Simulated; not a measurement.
# SnO2: Cu on a Sn site, part 2 of 3

What does Cu on a Sn site do to the electrons of SnO2 (P4_2/mnm host)? The defect is relaxed in a supercell and its densities are compared with the perfect crystal's.

DFT PBE, scalar-relativistic, plane waves, PAW. The steps go on from the part before.

## 4. The neutral defect

File input.yaml:

```yaml
crystal:
  lattice:
    - [-4.738, -4.738, 3.1865]
    - [-4.738, 4.738, 3.1865]
    - [-9.476, 0.0, -6.373]
  atoms:
    - { symbol: Cu, position: [-0.0002202211, 0.0001715414, 0.0001099875], spin: 0.59 }
    - { symbol: Sn, position: [0.2480394367, 0.2473730196, 0.7549978138] }
    - { symbol: Sn, position: [0.4998923109, 0.5001307871, 8.4413e-05] }
    - { symbol: Sn, position: [0.4998838494, 0.5000793956, 0.5000120589] }
    - { symbol: Sn, position: [0.7518320891, 0.7530036099, 0.2450833327] }
    - { symbol: Sn, position: [0.7495078185, 0.7494533227, 0.7500615236] }
    - { symbol: Sn, position: [-0.0001936636, 0.00021966, 0.5000448028] }
    - { symbol: Sn, position: [0.2502662749, 0.2506352881, 0.2499844049] }
    - { symbol: Sn, position: [0.7563455913, 0.2471425046, 0.7529317113] }
    - { symbol: Sn, position: [-0.0001652756, 0.5001200388, 0.5000454919] }
    - { symbol: Sn, position: [0.2476843428, 0.7512227488, 0.7523684844] }
    - { symbol: Sn, position: [0.2435011331, 0.7530660435, 0.2471802463] }
    - { symbol: Sn, position: [0.4998621373, 7.91199e-05, 8.40183e-05] }
    - { symbol: Sn, position: [0.4997668834, 6.44125e-05, 0.5000684278] }
    - { symbol: Sn, position: [0.7520301721, 0.249067516, 0.2477468988] }
    - { symbol: Sn, position: [-4.04829e-05, 0.5001899587, 3.96641e-05] }
    - { symbol: O, position: [0.7758764138, 0.0734384117, 0.9275316346], spin: 0.09 }
    - { symbol: O, position: [0.0233076868, 0.3281492521, 0.674038037] }
    - { symbol: O, position: [0.2721305384, 0.5695326995, 0.9226301132] }
    - { symbol: O, position: [0.2696008375, 0.5802343923, 0.4224948322] }
    - { symbol: O, position: [0.5160653804, 0.8280945448, 0.173799889] }
    - { symbol: O, position: [0.5180996194, 0.8298723972, 0.6755351544] }
    - { symbol: O, position: [0.7713227342, 0.0770848119, 0.4226274788] }
    - { symbol: O, position: [0.0193658201, 0.3347116846, 0.1755873837] }
    - { symbol: O, position: [0.6724989657, 0.479211427, 0.8263525421] }
    - { symbol: O, position: [0.9199703044, 0.7305382774, 0.5752559149] }
    - { symbol: O, position: [0.1643715259, 0.978159655, 0.8332519633], spin: 0.09 }
    - { symbol: O, position: [0.1715347908, 0.9807049286, 0.3257086412] }
    - { symbol: O, position: [0.4242575257, 0.2294561298, 0.0768295303] }
    - { symbol: O, position: [0.4208498714, 0.2287687761, 0.5777120723] }
    - { symbol: O, position: [0.6728233186, 0.4801479221, 0.3248912938] }
    - { symbol: O, position: [0.9278173235, 0.7391718241, 0.0704665811], spin: 0.09 }
    - { symbol: O, position: [0.4837110356, 0.1719326719, 0.8263284764] }
    - { symbol: O, position: [0.7301069065, 0.4199306077, 0.5775338263] }
    - { symbol: O, position: [0.9804914787, 0.6651743979, 0.8243623939] }
    - { symbol: O, position: [0.9764354607, 0.6722111436, 0.3260336415] }
    - { symbol: O, position: [0.2236760802, 0.9272886211, 0.0727016682], spin: 0.09 }
    - { symbol: O, position: [0.228280512, 0.9231471832, 0.5774596165] }
    - { symbol: O, position: [0.4813814855, 0.1709874524, 0.3248030698] }
    - { symbol: O, position: [0.727765113, 0.4306049604, 0.0774550889] }
    - { symbol: O, position: [0.8282835286, 0.0194867011, 0.6744743012] }
    - { symbol: O, position: [0.0794056049, 0.2698960656, 0.4246979157] }
    - { symbol: O, position: [0.3270892975, 0.5201584001, 0.6751324359] }
    - { symbol: O, position: [0.3267863357, 0.5211744076, 0.1735875472] }
    - { symbol: O, position: [0.5758084141, 0.7706754149, 0.9233889699] }
    - { symbol: O, position: [0.5787349876, 0.7715577282, 0.422414235] }
    - { symbol: O, position: [0.8350259263, 0.0221111504, 0.1667788512], spin: 0.09 }
    - { symbol: O, position: [0.0717813039, 0.2612845245, 0.9294768404], spin: 0.09 }
magnetization:
  spin_polarized: true
basis:
  ecutwfc: 420
  fft_grid_basis: typed
kpoints:
  mp_grid: { grid: [2, 2, 1] }
hamiltonian:
  xc: pbe
  pseudopotentials: { kind: paw }
scf:
  occupations: { method: gaussian, width: 0.05 }
output:
  forces: true
  stress: false
  eigenvalues: true
  bader: true
  write_density: true
  volumetric_format: npy
  populations: true
```

On the command line:

```console
dft run input.yaml --threads 4 --pin off --max-ram 10240MiB --backend cpu --events-out ev --progress --plain --runs-dir out
```

The log of the run:

```text
Warning: RAYON_NUM_THREADS=4 ignored (pool sized by the plan → 4); use --threads N
Engine: dft, aarch64-unknown-linux-gnu
Pseudopotentials: kind: paw
Pseudopotential: Cu, paw, valence charge 19, recommended cutoff 420 eV (normal), Cu.paw
Pseudopotential: Sn, paw, valence charge 14, recommended cutoff 420 eV (normal), Sn.paw
Pseudopotential: O, paw, valence charge 6, recommended cutoff 420 eV (normal), O.paw
Functional definition: PBE
  parameter kappa = 0.804
  parameter beta = 0.06672455060314922
  exchange = pbe_x(kappa = kappa, mu = beta*pi^2/3)
  correlation = pbe_c(beta = beta)
Crystal: 48 atoms, lattice volume = 572.261 Å³
Basis set: ecut = 420 eV, 11203 PW (Γ), exchange–correlation on 100×100×160 points (8 copies of the dense FFT grid, shifted against one another)
Bands: 260, of which v1, the nominal top of the filled ones, is band 211 counted from 1 (210 counted from 0)
Symmetry: 1 space group operations
Space group: P1 (ITA 1), of the structure as read, at distance tolerance 8.3e-5 Å
Magnetic group: BNS 1.1 (UNI 1), of the structure as read, at distance tolerance 8.3e-5 Å
k-points: 4
Non-local potential: Cu, projectors of the file, l = 0: 3, l = 1: 2, l = 2: 3, l = 3: 1
Non-local potential: Sn, projectors of the file, l = 0: 2, l = 1: 2, l = 2: 2, l = 3: 2
Non-local potential: O, projectors of the file, l = 0: 2, l = 1: 2, l = 2: 1
PAW form: soft (Blöchl's): semilocal exchange-correlation on the pseudo side does not see the compensation charge
PAW one-centre angular grid: Cu, 590 points (default); XC on 64 Gauss nodes
PAW one-centre angular grid: Sn, 590 points (default); XC on 64 Gauss nodes
PAW one-centre angular grid: O, 110 points (default); XC on 64 Gauss nodes
Initial density: superposition of atomic densities (chi_scale 0.1, normalization cell, long waves kept (reshape's long-wave potential 0.05 eV rms))
Starting moments: Σ|m| = 1.13 μB on 7 of 48 sites
Initial wavefunctions: pseudopotential atomic-orbital guess
Functional: x = pbe(κ = 0.804, μ = 0.2195149727645171), c = pbe(β = 0.06672455060314922)
SCF iter   1: F=—  HF=-115145.941256 eV  |F-HF|=—  |Δ(HF+E_count)|=         —  Δρ=4.69e-2 (↑4.54e-2 ↓4.69e-2)  dr2=3.47e1  dr2_m=4.66e-2  M=1.000 μB ∫|m|=1.041 μB  β_m=0.30  ethr=3.10e-3  ⟨swp⟩=5.0  Hψ=8056  notcnv=0  defer=128
preconditioner: auto → Kerker (q_TF=auto, 2.592 Å⁻¹)  [metal: Δε(μ)=0.030 eV  Ē_g=19.673 eV  σ=0.050 eV  W_gap=0.32  n_scr=170 (ndim 8)  ℏωp=31.5 eV  f_vac=0.000  D(μ)=8.33/eV (n_scr^D=34)]
spin=Collinear: Kerker preconditioning applied to the charge; magnetization (m = ρ↑ − ρ↓) channel mixes plain (no charge-response kernel on spin).
SCF iter   2: F=—  HF=-115141.302861 eV  |F-HF|=—  |Δ(HF+E_count)|=    4.64e0  Δρ=3.07e-2 (↑2.97e-2 ↓3.07e-2)  dr2=1.34e1  dr2_m=4.97e-2  M=1.095 μB ∫|m|=1.131 μB  β_m=0.30  ethr=3.10e-3  ⟨swp⟩=2.0  Hψ=3101  notcnv=0  defer=344
preconditioner: auto → Resta (q_TF=auto, 2.592 Å⁻¹)  ε∞=3.6  [insulator: Δε(μ)=0.067 eV  Ē_g=19.569 eV  σ=0.050 eV  W_gap=0.65  n_scr=170 (ndim 8)  ℏωp=31.5 eV  f_vac=0.000  D(μ)=7.08/eV (n_scr^D=32)  ε∞_Penn≈3.6]
spin=Collinear: Resta preconditioning applied to the charge; magnetization (m = ρ↑ − ρ↓) channel mixes plain (no charge-response kernel on spin).
spin-set hold released at iteration 2 (site moments show no strong build): the magnetisation degrees of freedom join the quasi-Newton model from the next iteration; the mixer history was kept
SCF iter   3: F=—  HF=-115139.702178 eV  |F-HF|=—  |Δ(HF+E_count)|=    1.60e0  Δρ=3.22e-2 (↑2.50e-2 ↓3.22e-2)  dr2=1.38e1  dr2_m=1.02e-1  M=1.000 μB ∫|m|=1.074 μB  β_m=0.30  ethr=3.10e-3  ⟨swp⟩=2.5  Hψ=3728  notcnv=0  defer=342
SCF iter   4: F=—  HF=-115138.252781 eV  |F-HF|=—  |Δ(HF+E_count)|=    1.45e0  Δρ=9.77e-3 (↑9.60e-3 ↓9.77e-3)  dr2=1.00e0  dr2_m=1.23e-2  M=1.224 μB ∫|m|=1.272 μB  β_m=0.48  ethr=3.10e-3  ⟨swp⟩=2.0  Hψ=3047  notcnv=0  defer=345
SCF iter   5: F=—  HF=-115138.199472 eV  |F-HF|=—  |Δ(HF+E_count)|=   5.33e-2  Δρ=2.09e-3 (↑2.09e-3 ↓2.03e-3)  dr2=8.66e-2  dr2_m=1.53e-3  M=1.234 μB ∫|m|=1.311 μB  β_m=0.58  ethr=2.38e-4  ⟨swp⟩=2.0  Hψ=2714  notcnv=0  defer=346
SCF iter   6: F=—  HF=-115138.260085 eV  |F-HF|=—  |Δ(HF+E_count)|=   6.06e-2  Δρ=5.23e-3 (↑5.23e-3 ↓2.24e-3)  dr2=2.83e-1  dr2_m=1.82e-2  M=1.459 μB ∫|m|=1.532 μB  β_m=0.58  ethr=2.06e-5  ⟨swp⟩=2.0  Hψ=2716  notcnv=0  defer=346
SCF iter   7: F=—  HF=-115138.256142 eV  |F-HF|=—  |Δ(HF+E_count)|=   3.94e-3  Δρ=1.24e-3 (↑1.24e-3 ↓1.23e-3)  dr2=2.62e-2  dr2_m=6.55e-4  M=1.356 μB ∫|m|=1.436 μB  β_m=0.60  ethr=2.06e-5  ⟨swp⟩=2.0  Hψ=2714  notcnv=0  defer=346
SCF iter   8: F=—  HF=-115138.257962 eV  |F-HF|=—  |Δ(HF+E_count)|=   1.82e-3  Δρ=7.87e-4 (↑7.87e-4 ↓3.39e-4)  dr2=4.93e-3  dr2_m=5.83e-4  M=1.313 μB ∫|m|=1.402 μB  β_m=0.54  ethr=6.23e-6  ⟨swp⟩=2.0  Hψ=2773  notcnv=0  defer=346
SCF iter   9: F=—  HF=-115138.257884 eV  |F-HF|=—  |Δ(HF+E_count)|=   7.87e-5  Δρ=5.12e-4 (↑5.12e-4 ↓2.07e-4)  dr2=1.81e-3  dr2_m=2.55e-4  M=1.319 μB ∫|m|=1.407 μB  β_m=0.60  ethr=1.17e-6  ⟨swp⟩=2.0  Hψ=2534  notcnv=0  defer=346
SCF iter  10: F=—  HF=-115138.258029 eV  |F-HF|=—  |Δ(HF+E_count)|=   1.46e-4  Δρ=3.43e-4 (↑3.43e-4 ↓1.14e-4)  dr2=1.07e-3  dr2_m=9.99e-5  M=1.320 μB ∫|m|=1.408 μB  β_m=0.73  ethr=4.29e-7  ⟨swp⟩=2.0  Hψ=2541  notcnv=0  defer=346
SCF iter  11: F=—  HF=-115138.258089 eV  |F-HF|=—  |Δ(HF+E_count)|=   5.97e-5  Δρ=7.70e-5 (↑7.70e-5 ↓5.97e-5)  dr2=8.45e-5  dr2_m=3.52e-6  M=1.331 μB ∫|m|=1.418 μB  β_m=0.62  ethr=2.54e-7  ⟨swp⟩=2.0  Hψ=2300  notcnv=0  defer=346
SCF iter  12: F=—  HF=-115138.258693 eV  |F-HF|=—  |Δ(HF+E_count)|=   6.04e-4  Δρ=2.72e-5 (↑2.72e-5 ↓2.08e-5)  dr2=9.20e-6  dr2_m=5.34e-7  M=1.330 μB ∫|m|=1.418 μB  β_m=0.69  ethr=2.01e-8  ⟨swp⟩=2.0  Hψ=2708  notcnv=0  defer=346
SCF iter  13: F=—  HF=-115138.258697 eV  |F-HF|=—  |Δ(HF+E_count)|=   4.06e-6  Δρ=4.99e-5 (↑4.99e-5 ↓2.80e-5)  dr2=2.83e-5  dr2_m=1.75e-6  M=1.334 μB ∫|m|=1.421 μB  β_m=0.69  ethr=2.18e-9  ⟨swp⟩=2.0  Hψ=3417  notcnv=0  defer=346
SCF iter  14: F=—  HF=-115138.258695 eV  |F-HF|=—  |Δ(HF+E_count)|=   1.71e-6  Δρ=1.99e-5 (↑1.99e-5 ↓8.70e-6)  dr2=3.72e-6  dr2_m=2.49e-7  M=1.331 μB ∫|m|=1.419 μB  β_m=0.63  ethr=2.18e-9  ⟨swp⟩=2.0  Hψ=3421  notcnv=0  defer=346
SCF iter  15: F=—  HF=-115138.258695 eV  |F-HF|=—  |Δ(HF+E_count)|=   2.88e-9  Δρ=3.76e-6 (↑3.38e-6 ↓3.76e-6)  dr2=1.95e-7  dr2_m=1.80e-8  M=1.332 μB ∫|m|=1.420 μB  β_m=0.68  ethr=8.84e-10  ⟨swp⟩=2.0  Hψ=2254  notcnv=0  defer=346
SCF iter  16: F=—  HF=-115138.258695 eV  |F-HF|=—  |Δ(HF+E_count)|=   8.26e-8  Δρ=5.63e-6 (↑5.63e-6 ↓4.68e-6)  dr2=4.75e-7  dr2_m=7.62e-9  M=1.332 μB ∫|m|=1.420 μB  β_m=0.68  ethr=2.38e-11  ⟨swp⟩=14.8  Hψ=11505  notcnv=0
SCF iter  17: F=—  HF=-115138.258695 eV  |F-HF|=—  |Δ(HF+E_count)|=   1.27e-8  Δρ=4.73e-6 (↑4.73e-6 ↓1.85e-6)  dr2=2.33e-7  dr2_m=1.78e-8  M=1.332 μB ∫|m|=1.420 μB  β_m=0.51  ethr=4.62e-11  ⟨swp⟩=2.0  Hψ=3414  notcnv=0
SCF iter  18: F=-115138.258695 eV  HF=-115138.258695 eV  |F-HF|=2.12e-8  |Δ(HF+E_count)|=   2.02e-8  Δρ=1.49e-6 (↑1.49e-6 ↓5.56e-7)  dr2=2.31e-8  dr2_m=1.55e-9  M=1.332 μB ∫|m|=1.420 μB  ethr=2.38e-11  ⟨swp⟩=2.0  Hψ=4785  notcnv=0
SCF 1 converged in 18 iterations: F = -115138.258695 eV  dr2 = 2.31e-8
SCF converged after 18 iterations
Magnetization: 1.3318 μB (211.1659 up, 209.8341 down)
Absolute magnetization: 1.4191 μB (∫|ρ↑−ρ↓|, with the PAW one-centre terms)
Spin contamination: 0.0369 ħ² per cell (⟨S²⟩ above its minimum at these occupations)
Per-site moments (μB) at R_I (Å): [(0.5938792414989499, 0.8145570030966199), (0.0007135128693469211, 0.8452535650292496), (-2.902518443935997e-6, 0.8439151274436879), (-3.6234178256370994e-5, 0.8506548668927798), (0.000713288459787819, 0.8448773034904621), (5.581639827740337e-5, 0.844252874657126), (0.00012174996666469546, 0.8454818535625329), (5.523880618511674e-5, 0.8442623616765309), (0.00088973504633162, 0.8439063059601036), (-0.0001384654221324209, 0.8446725870229982), (0.0008829069667637162, 0.8477647908681037), (0.0008864310287295702, 0.8440158540312852), (0.001049523141933478, 0.8444210615977329), (-7.92539360957969e-5, 0.846262585136217), (0.0008805863301795461, 0.8475715180691897), (0.0015050175222739864, 0.8461091685321936), (0.09031495742302625, 0.8195017252718427), (0.0026794936852626936, 0.8439063059601036), (0.005265999867959555, 0.8439151274436879), (0.0021624719262730366, 0.85022913243079), (0.008208631761373753, 0.8444392074356993), (0.006314559790003082, 0.8457559697014602), (0.007358157336016732, 0.845514257029811), (0.005901119337699698, 0.8442623616765309), (0.004460281281299471, 0.844859374287929), (0.0019435822844351615, 0.8448477315930844), (0.0905229079995023, 0.8151718334857706), (0.0023728507350628996, 0.8464348074011806), (0.003324187711411931, 0.8461207530446165), (0.005033117126543, 0.8467762089952513), (0.005246007417782116, 0.8519504289216916), (0.0905700154741352, 0.8156749274694732), (0.00823251567867417, 0.8444210615977329), (0.0021758182668753937, 0.8501837273672601), (0.0059620405261677865, 0.844252874657126), (0.002656427171504191, 0.8440158540312852), (0.09010432008591829, 0.8195213992416543), (0.007386626177144475, 0.8454818535625329), (0.00631455506420073, 0.8457021434122047), (0.005267642371305382, 0.8439770314474947), (0.0023480304334214832, 0.8462823963298959), (0.0019514791425784494, 0.8446725870229982), (0.005256121048037232, 0.8521634939237742), (0.00443859048833978, 0.8447778198863415), (0.0032971309634881505, 0.846051636316861), (0.005016652712422751, 0.846262585136217), (0.090201145490056, 0.8145570030966199), (0.09076447315489623, 0.8160883928851516)]
Free energy (F): -115138.258695 eV
Harris-Foulkes:  -115138.258695 eV  (|F-HF|=2.12e-8)
Internal energy: -115138.243829 eV  (E = F + TS)
E sigma→0 (E₀):  -115138.251262 eV
Entropy (-TS):   -0.014866 eV (-0.310 meV/atom)
Fermi energy:    9.363074 eV
--- Per-component energies (eV) ---
  E_band       = -1439.081596
  E_kinetic    = 8766.235311
  E_local      = -27743.455678  (includes V_loc(G=0)·N_el)
  E_nonlocal   = 1481.148396
  E_hartree    = 13880.122958
  E_xc         = -8143.673739
  E_vxc        = -4526.652723  (∫ρ·V_xc dr)
  E_paw        = -68936.656121  (= ΣΔE_a)
  E_vpaw       = -7176.696922  (= ΣTr[D̂ρ^β])
  E_aug_tail   = 0.080081  (compensation charges beyond the density's cutoff)
  E_ewald      = -34442.045039
  E_smearing   = -0.014866  (= −TS)
  E_closure    = -0.000000  (closes the sum)
  Σ components = -115138.258695   (vs F -115138.258695, Δ=0.00e0)
--- Forces (eV/Å), atoms counted from 1 ---
  atom   1  Cu     0.00649182    -0.00121334     0.01827932
  atom   2  Sn    -0.00395326     0.00721568    -0.00424321
  atom   3  Sn     0.00065111    -0.00614656     0.00487187
  atom   4  Sn     0.00075984     0.00252886     0.00241733
  atom   5  Sn     0.01752664    -0.00936109    -0.01755605
  atom   6  Sn    -0.01261275     0.00979913     0.00278092
  atom   7  Sn     0.00385165    -0.00008341    -0.00542142
  atom   8  Sn     0.00121869     0.00620018    -0.00310763
  atom   9  Sn     0.00200690     0.00864262     0.00169838
  atom  10  Sn    -0.00095937     0.00351259     0.00395600
  atom  11  Sn     0.01135269     0.00475915    -0.00376177
  atom  12  Sn     0.00524031     0.00313188    -0.00662181
  atom  13  Sn    -0.00002989     0.00068724     0.00627752
  atom  14  Sn    -0.01271858     0.00494556     0.00838769
  atom  15  Sn    -0.00617597    -0.01057599     0.00265610
  atom  16  Sn     0.00691813     0.00102140    -0.00883762
  atom  17  O     -0.01681885    -0.02536937     0.00008735
  atom  18  O      0.01155726     0.01285766    -0.00692992
  atom  19  O     -0.00192218     0.00348826     0.00074780
  atom  20  O      0.00722415     0.01303417    -0.00677282
  atom  21  O      0.00801055     0.01118662     0.01160791
  atom  22  O      0.00959540    -0.00307341     0.00381763
  atom  23  O     -0.00132349     0.00407100     0.00243863
  atom  24  O     -0.00468602    -0.00066218    -0.00726811
  atom  25  O      0.00311060    -0.00506045    -0.00533936
  atom  26  O     -0.00290666     0.00512687     0.00086472
  atom  27  O     -0.01615839     0.00273934     0.00383922
  atom  28  O     -0.00284904     0.00246206    -0.00088981
  atom  29  O      0.00604104    -0.00377202     0.00512214
  atom  30  O      0.00698987    -0.00570046     0.00566152
  atom  31  O     -0.00478732     0.01419083     0.00104381
  atom  32  O      0.00451006    -0.00398265    -0.02541446
  atom  33  O     -0.01141463    -0.01055446    -0.00767789
  atom  34  O     -0.01500329    -0.01885338     0.00209681
  atom  35  O     -0.00284877     0.00129553     0.00732803
  atom  36  O     -0.01436448    -0.01426285     0.00868990
  atom  37  O      0.01971622     0.01622165    -0.00447231
  atom  38  O      0.00055532    -0.00540874    -0.00535424
  atom  39  O      0.00233468    -0.00256930    -0.00184118
  atom  40  O      0.00594992     0.00664211     0.00435974
  atom  41  O      0.00551776    -0.00679005    -0.00069584
  atom  42  O      0.00358386    -0.01364444     0.00177205
  atom  43  O     -0.00355008    -0.00579867     0.00003497
  atom  44  O     -0.00720474    -0.00089826     0.00146827
  atom  45  O     -0.00151249     0.00483972    -0.00166728
  atom  46  O      0.00467990    -0.00604796    -0.00284089
  atom  47  O     -0.00489889     0.01032324    -0.00265881
  atom  48  O     -0.00669476    -0.00109352     0.01706517
  max |Σ_I F_I| component: 1.65e-6 eV/Å
--- Band table (eV; the first three rows and the last of 8) ---
[... 4 lines left out ...]
--- Löwdin populations: 48 sites ---
  site symbol       q [e]    m [muB]
     0     Cu     17.5281     0.5111
     1     Sn     12.2686    -0.0001
     2     Sn     12.2438    -0.0002
     3     Sn     12.2612    -0.0002
     4     Sn     12.2685    -0.0001
     5     Sn     12.2459    -0.0002
     6     Sn     12.2483    -0.0005
     7     Sn     12.2460    -0.0002
     8     Sn     12.2564    -0.0007
     9     Sn     12.2511    -0.0006
    10     Sn     12.2556    -0.0000
    11     Sn     12.2564    -0.0007
    12     Sn     12.2610     0.0001
    13     Sn     12.2537    -0.0008
    14     Sn     12.2555    -0.0000
    15     Sn     12.2561     0.0016
    16      O      6.7752     0.1125
    17      O      6.8031     0.0031
    18      O      6.7978     0.0059
    19      O      6.8070     0.0024
    20      O      6.7936     0.0088
    21      O      6.8014     0.0069
    22      O      6.8002     0.0080
    23      O      6.7974     0.0065
    24      O      6.8059     0.0050
    25      O      6.8067     0.0021
    26      O      6.7736     0.1138
    27      O      6.8034     0.0026
    28      O      6.8038     0.0038
    29      O      6.8029     0.0056
    30      O      6.8032     0.0059
    31      O      6.7732     0.1142
    32      O      6.7935     0.0089
    33      O      6.8070     0.0024
    34      O      6.7973     0.0066
    35      O      6.8032     0.0031
    36      O      6.7756     0.1122
    37      O      6.8002     0.0081
    38      O      6.8015     0.0069
    39      O      6.7978     0.0059
    40      O      6.8033     0.0026
    41      O      6.8067     0.0021
    42      O      6.8033     0.0059
    43      O      6.8061     0.0050
    44      O      6.8039     0.0037
    45      O      6.8030     0.0055
    46      O      6.7738     0.1135
    47      O      6.7729     0.1144
  spilling = 0.005098 (of n_electrons = 421.000000)
--- Bader charges: 48 sites ---
  site symbol  charge [e]  shift [e]    m [muB]
     0     Cu      1.4451     0.0077     0.5858
     1     Sn      2.4901     0.0153     0.0027
     2     Sn      2.5138     0.0165    -0.0001
     3     Sn      2.4971     0.0150    -0.0001
     4     Sn      2.4902     0.0153     0.0027
     5     Sn      2.5112     0.0164     0.0000
     6     Sn      2.5090     0.0163     0.0000
     7     Sn      2.5112     0.0164     0.0000
     8     Sn      2.4998     0.0158     0.0017
     9     Sn      2.5078     0.0159    -0.0004
    10     Sn      2.4970     0.0156     0.0022
    11     Sn      2.4999     0.0158     0.0017
    12     Sn      2.4927     0.0159     0.0036
    13     Sn      2.5033     0.0157    -0.0003
    14     Sn      2.4972     0.0156     0.0022
    15     Sn      2.4936     0.0158     0.0050
    16      O     -1.0996     0.0062     0.0979
    17      O     -1.2468     0.0082     0.0028
    18      O     -1.2387     0.0083     0.0057
    19      O     -1.2490     0.0075     0.0023
    20      O     -1.2333     0.0079     0.0090
    21      O     -1.2450     0.0079     0.0067
    22      O     -1.2433     0.0078     0.0079
    23      O     -1.2380     0.0082     0.0064
    24      O     -1.2499     0.0082     0.0047
    25      O     -1.2512     0.0082     0.0020
    26      O     -1.1032     0.0064     0.0998
    27      O     -1.2471     0.0081     0.0024
    28      O     -1.2477     0.0082     0.0034
    29      O     -1.2434     0.0076     0.0054
    30      O     -1.2423     0.0074     0.0057
    31      O     -1.1006     0.0063     0.1004
    32      O     -1.2332     0.0079     0.0090
    33      O     -1.2489     0.0075     0.0023
    34      O     -1.2379     0.0082     0.0065
    35      O     -1.2468     0.0082     0.0028
    36      O     -1.1000     0.0062     0.0977
    37      O     -1.2433     0.0078     0.0079
    38      O     -1.2451     0.0079     0.0067
    39      O     -1.2386     0.0083     0.0057
    40      O     -1.2471     0.0081     0.0023
    41      O     -1.2512     0.0082     0.0020
    42      O     -1.2424     0.0074     0.0057
    43      O     -1.2501     0.0082     0.0046
    44      O     -1.2478     0.0082     0.0034
    45      O     -1.2436     0.0076     0.0054
    46      O     -1.1035     0.0064     0.0995
    47      O     -1.1003     0.0063     0.1006
  estimated error of the sums over rays = 3.5e-4 e
```

Run time: 2.7 min. Hardware: 4 threads of Arm Neoverse V1, shared host; peak memory 3.1 GiB.

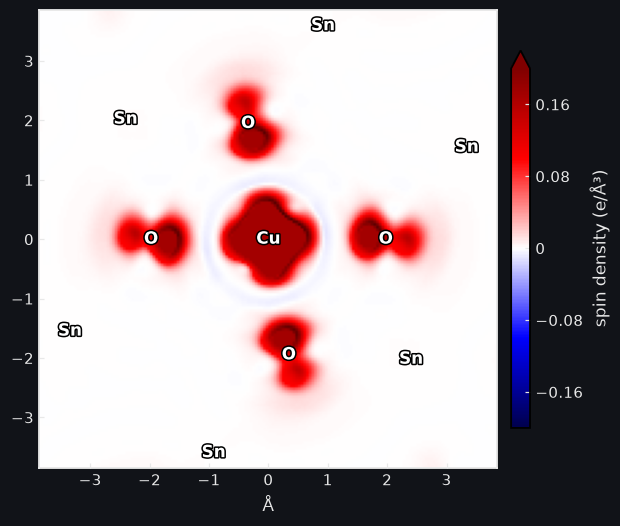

Spin density (up less down): a map on a plane through the defect site (centre) and two of its neighbours.

> What does the spin density show?

The supercell carries 1.3 μB.
The unpaired spin is localised: about 90 % lies on the atoms within 3.2 Å of the site, which are 20 % of all atoms; mostly on the Cu atom at the site (45 %) and six O atoms 2.0 Å from the site (45 % together).

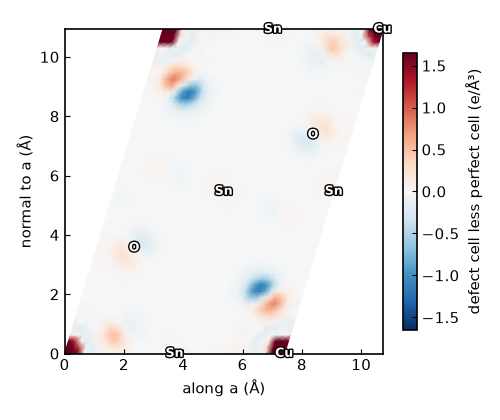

Density of the defect cell less that of the perfect one in a lattice plane of the grid's cell (edges 7.42 and 11.42 Å, at 0.000 of the third edge), which holds Cu and Sn and O; moved atoms show as pairs of gain and loss.

(Part 2 of 3 ends here.)
